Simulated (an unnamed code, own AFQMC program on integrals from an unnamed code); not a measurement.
# CH4 (singlet): AFQMC on the coupled-cluster ladder at scale of all distances = 1.000, 6-31G, part 2 of 2

unnamed code, Gaussian basis, and an in-house AFQMC program on its integrals; all values are calculated; 6-31G, frozen cores. The steps go on from the part before.

### 14 Phaseless AFQMC, single-determinant trial on RHF

It reads the integrals that the CCSD(T) run on this determinant wrote.

On the command line:

```sh
> afqmc ham --method phaseless --trial hf --walkers 4000 --populations 20 --least-time 40 --time-step 0.005 --steps-per-block 20 --equilibration-blocks 112 --max-blocks 4000 --target-error 0.0008500000000000001 --factor-cut 1e-05 --seed 6734 --taylor-order 6
```

The program printed:

```text
orbitals 16  electrons 4 4  factors 106 of 255
reference energy -40.18039935 Eh
CCSD correlation -0.11776019 Eh in 7 cycles, weight of the determinant in the CISD state 0.9473
energy of the start -40.180399 Eh
 block  time / (1/Eh)  mean weight  energy / Eh
     1     0.100  1.0004  -40.205540
     2     0.200  1.0006  -40.224610
     3     0.300  1.0007  -40.239251
     4     0.400  1.0006  -40.251473
     5     0.500  1.0006  -40.260015
     6     0.600  1.0004  -40.268046
     7     0.700  1.0007  -40.274858
     8     0.800  1.0003  -40.279858
     9     0.900  1.0003  -40.283297
    10     1.000  1.0004  -40.284776
    13     1.300  1.0001  -40.292658
    17     1.700  1.0002  -40.295625
    21     2.100  1.0000  -40.297211
    25     2.500  1.0000  -40.292730
    29     2.900  1.0002  -40.297626
    33     3.300  0.9998  -40.299640
    37     3.700  1.0001  -40.301178
    41     4.100  1.0000  -40.301664
    45     4.500  1.0001  -40.303500
    49     4.900  1.0001  -40.298566
    53     5.300  1.0001  -40.300090
    57     5.700  0.9999  -40.301339
    61     6.100  1.0002  -40.302789
    65     6.500  1.0001  -40.302057
    69     6.900  0.9999  -40.296460
    73     7.300  1.0001  -40.301180
    77     7.700  0.9999  -40.303854
    81     8.100  1.0002  -40.306533
    85     8.500  1.0002  -40.299045
    89     8.900  1.0000  -40.298953
    93     9.300  1.0002  -40.301776
    97     9.700  0.9998  -40.301730
   101    10.100  0.9998  -40.299545
   105    10.500  0.9999  -40.300737
   109    10.900  1.0000  -40.298271
   113    11.300  0.9999  -40.297337
   117    11.700  1.0001  -40.296393
   121    12.100  1.0000  -40.300674
   125    12.500  0.9997  -40.297219
   129    12.900  1.0000  -40.297575
   133    13.300  1.0004  -40.299726
   137    13.700  1.0000  -40.299899
   141    14.100  1.0001  -40.300189
   145    14.500  1.0000  -40.302771
   149    14.900  0.9999  -40.304630
   153    15.300  1.0004  -40.302301
   157    15.700  0.9999  -40.302654
   161    16.100  0.9999  -40.298972
   165    16.500  1.0002  -40.301285
   169    16.900  0.9998  -40.301646
   173    17.300  0.9996  -40.299745
   177    17.700  1.0002  -40.302040
   181    18.100  1.0000  -40.304023
   185    18.500  1.0001  -40.302648
   189    18.900  1.0001  -40.302402
error from the spread of 20 populations
energy -40.300631 +/- 0.000602 Eh
```

Energy -1096.6360 ± 0.0164 eV. Caveats: constraint bias not in the error.

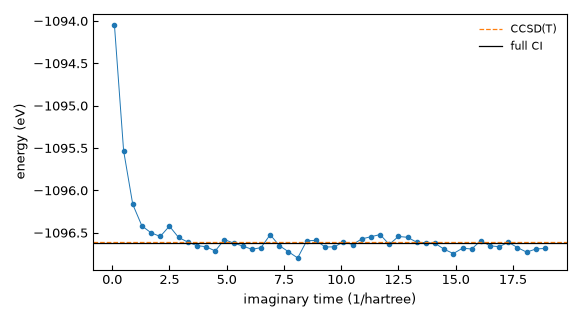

Block energies along the walk.

### 15 Free-projection AFQMC, CISD trial on RHF

It reads the integrals that the CCSD(T) run on this determinant wrote.

On the command line:

```sh
> afqmc ham --method free --trial cisd --walkers 4000 --time-step 0.03 --max-blocks 4000 --target-error 0.00034 --factor-cut 1e-05 --seed 1515 --times 0,0.3,0.6,1.2,1.8,2.4,3.6,4.8,6 --taylor-order 8
```

The program printed:

```text
orbitals 16  electrons 4 4  factors 106 of 255
reference energy -40.18039935 Eh
CCSD correlation -0.11776019 Eh in 7 cycles, weight of the determinant in the CISD state 0.9473
repeat  energy at the last time / Eh  error
    10  -40.299977  0.000062
    20  -40.300021  0.000048
    30  -40.300043  0.000045
time / (1/Eh)  energy / Eh  error  mean overlap
  0.00  -40.298196  0.000024  1.0558
  0.30  -40.299362  0.000021  1.0570
  0.60  -40.299812  0.000022  1.0563
  1.20  -40.300022  0.000023  1.0576
  1.80  -40.300094  0.000025  1.0576
  2.40  -40.300056  0.000028  1.0600
  3.60  -40.300010  0.000028  1.0685
  4.80  -40.300075  0.000041  1.0693
  6.00  -40.300039  0.000043  1.0788
energy -40.300039 +/- 0.000043 Eh
```

Energy -1096.6199 ± 0.0012 eV. Caveats: remainder of the start not in the error.

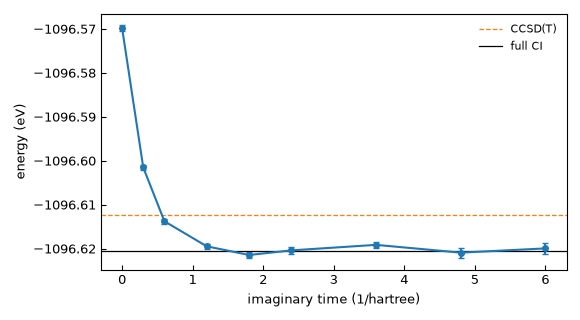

Energy against projection time, with error bars.

### 16 Phaseless AFQMC, first-order trial on RHF (settings varied)

It reads the integrals that the CCSD(T) run on this determinant wrote.

On the command line:

```sh
> afqmc ham --method phaseless --trial mp1 --walkers 40 --populations 1 --least-time 40 --time-step 0.005 --steps-per-block 10 --equilibration-blocks 200 --max-blocks 400 --target-error 0.00068 --factor-cut 1e-05 --seed 8648 --release-times 0.2,0.4 --release-step 0.02 --release-every 20 --taylor-order 4
```

The program printed:

```text
orbitals 16  electrons 4 4  factors 106 of 255
reference energy -40.18039935 Eh
CCSD correlation -0.11776019 Eh in 7 cycles, weight of the determinant in the CISD state 0.9473
energy of the start -40.279052 Eh
 block  time / (1/Eh)  mean weight  energy / Eh
     1     0.050  1.0001  -40.280656
     2     0.100  1.0013  -40.281874
     3     0.150  1.0002  -40.282821
     4     0.200  1.0009  -40.284045
     5     0.250  0.9989  -40.285495
     6     0.300  1.0004  -40.287935
     7     0.350  1.0005  -40.288407
     8     0.400  0.9985  -40.288135
     9     0.450  0.9989  -40.288259
    10     0.500  1.0013  -40.289607
    16     0.800  0.9987  -40.292506
    31     1.550  0.9999  -40.297514
    46     2.300  1.0002  -40.297306
    61     3.050  0.9990  -40.295729
    76     3.800  0.9992  -40.299843
    91     4.550  0.9991  -40.301664
   106     5.300  1.0000  -40.296692
   121     6.050  1.0008  -40.302602
   136     6.800  0.9990  -40.299657
   151     7.550  0.9995  -40.295474
   166     8.300  1.0028  -40.298274
   181     9.050  1.0003  -40.298020
   196     9.800  1.0005  -40.300123
   211    10.550  1.0003  -40.301590
   226    11.300  0.9991  -40.299522
   241    12.050  1.0001  -40.298708
   256    12.800  1.0013  -40.301927
   271    13.550  1.0003  -40.295608
   286    14.300  0.9991  -40.303903
   301    15.050  0.9988  -40.304317
   316    15.800  0.9978  -40.300763
   331    16.550  1.0012  -40.298233
   346    17.300  1.0015  -40.300878
   361    18.050  1.0018  -40.296023
   376    18.800  1.0011  -40.298438
   391    19.550  0.9991  -40.299730
   406    20.300  0.9984  -40.303056
   421    21.050  1.0002  -40.302130
   436    21.800  0.9989  -40.301617
   451    22.550  1.0004  -40.298565
   466    23.300  1.0003  -40.303795
   481    24.050  1.0006  -40.296561
   496    24.800  1.0003  -40.295964
   511    25.550  0.9995  -40.296342
   526    26.300  0.9998  -40.297563
   541    27.050  0.9985  -40.299096
   556    27.800  1.0017  -40.296937
   571    28.550  1.0018  -40.304661
   586    29.300  0.9994  -40.311205
blocks merged  error / Eh  count
     1  0.000178  400
     2  0.000237  200
     4  0.000309  100
     8  0.000370  50
    16  0.000367  25
    32  0.000321  12
released: time / (1/Eh)  energy / Eh  error  mean overlap
  0.20  -40.300435  0.001126  1.0133
  0.40  -40.300669  0.000794  1.0003
energy -40.299861 +/- 0.000370 Eh
```

Energy -1096.6151 ± 0.0101 eV. The run doesn't count as converged. Caveats: constraint bias not in the error; error not settled.

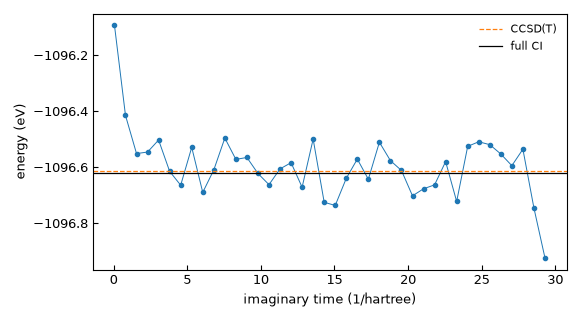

Block energies along the walk.

### 17 Free-projection AFQMC, single-determinant trial on RHF (settings varied)

It reads the integrals that the CCSD(T) run on this determinant wrote.

On the command line:

```sh
> afqmc ham --method free --trial hf --walkers 200 --time-step 0.01 --max-blocks 120 --target-error 0.00068 --factor-cut 1e-05 --seed 6495 --times 0.0,0.5,1.0,2.0,3.0,4.0 --taylor-order 4
```

The program printed:

```text
orbitals 16  electrons 4 4  factors 106 of 255
reference energy -40.18039935 Eh
CCSD correlation -0.11776019 Eh in 7 cycles, weight of the determinant in the CISD state 0.9473
Error: the cluster equations did not converge
```

Hardware: 1 × NVIDIA H100 80GB HBM3 with 2 threads of AMD EPYC 7R13 (Zen 3), shared host.

No energy. The run doesn't count as converged.

### 18 UHF

File in.yaml:

```yaml
crystal:
  periodic: [false, false, false]
  atoms:
    - {symbol: C, position_ang: [0.000000, 0.000000, 0.000000]}
    - {symbol: H, position_ang: [0.628037, 0.630011, 0.629222]}
    - {symbol: H, position_ang: [-0.631581, -0.626732, 0.628949]}
    - {symbol: H, position_ang: [-0.626594, 0.628165, -0.632497]}
    - {symbol: H, position_ang: [0.630138, -0.631444, -0.625675]}
basis:
  gaussian: {orbitals: 6-31G}
magnetization: {spin_polarized: true, initial_magnetization: 0}
hamiltonian: {xc: hf}
output: {orbitals: {seedname: orbitals}}
```

On the command line:

```sh
> dft run in.yaml --threads 1 --pin off --events-out ev --progress --plain --max-ram 24576MiB --backend cuda --devices 0, --max-vram 18GiB
```

The program printed:

```text
Functional definition: HF
  name "HF"
  cite "Fock, Z. Phys. 61, 126 (1930) doi:10.1007/BF01340294"
  parent pbe
  exchange = exact_x
  correlation = 0
255 factors; integrals over basis functions are off by at most 2.2e-4 eV
mean field evaluation 1: about -1092.7205 eV, gradient 1.1e1 eV
mean field evaluation 2: about -1092.7151 eV, gradient 1.1e1 eV
mean field evaluation 4: about -1093.3609 eV, gradient 7.5e-1 eV
mean field evaluation 8: about -1093.3644 eV, gradient 2.1e-5 eV
mean field -1093.36436618 eV, -40.1803993483 hartree, gradient 2.1e-5 eV, S^2 0.000000; 0 other end points of the search recorded, 0 dependent functions left out
reference -1093.36436618 eV, -40.1803993483 hartree; 5, 5 occupied and 12, 12 virtual orbitals, 255 factors
Total energy: -1093.36436618 eV, -40.1803993483 hartree
```

It took 9.5 s on 1 × NVIDIA H100 80GB HBM3 with 1 thread of AMD EPYC 7R13 (Zen 3), shared host.

From the report: ⟨S²⟩ of the determinant 0.000 (pure singlet: 0.00).

### 19 AFQMC on the ladder

On the RHF determinant, counted from full CI (exact for this spin and basis):

```tsv
level	energy (eV)	from full CI (meV)	statistical error (meV)
HF	-1093.3644	+3256.2	
MP2	-1096.0485	+572.1	
CCSD	-1096.5688	+51.8	
CCSD(T)	-1096.6123	+8.2	
CCSDT(Q)	-1096.6204	+0.1	
CCSDTQ	-1096.6203	+0.3	
full CI	-1096.6205	0.0	
Phaseless AFQMC, CISD trial, step 0.005, 4000 walkers	-1096.6252	-4.6	2.3
Phaseless AFQMC, single-determinant trial, step 0.005, 4000 walkers	-1096.6360	-15.5	16.4
Free-projection AFQMC, CISD trial, step 0.03, 4000 walkers	-1096.6199	+0.6	1.2
```

The functionals' totals stand on their own zeros and serve differences with other points: PBE -1100.385 eV; r2SCAN -1101.330 eV; PBE0 -1100.683 eV; B3LYP -1102.350 eV; wB97M-V -1101.101 eV; B2PLYP -1100.053 eV.

### 20 What came out

What follows sums up all 2 parts.

```
                                                     quantity             value
                                  CCSD(T) on RHF from full CI          +8.2 meV
              Phaseless AFQMC, CISD trial on RHF from full CI    -4.6 ± 2.3 meV
Phaseless AFQMC, single-determinant trial on RHF from full CI  -15.5 ± 16.4 meV
        Free-projection AFQMC, CISD trial on RHF from full CI    +0.6 ± 1.2 meV
```

On RHF the phaseless walk with the CISD trial lies -4.6 meV from full CI, within three error bars. Free projection has no constraint; at the last time it gives +0.6 ± 1.2 meV. Error bars are statistical and leave out the constraint, the time step and what remains of the start.
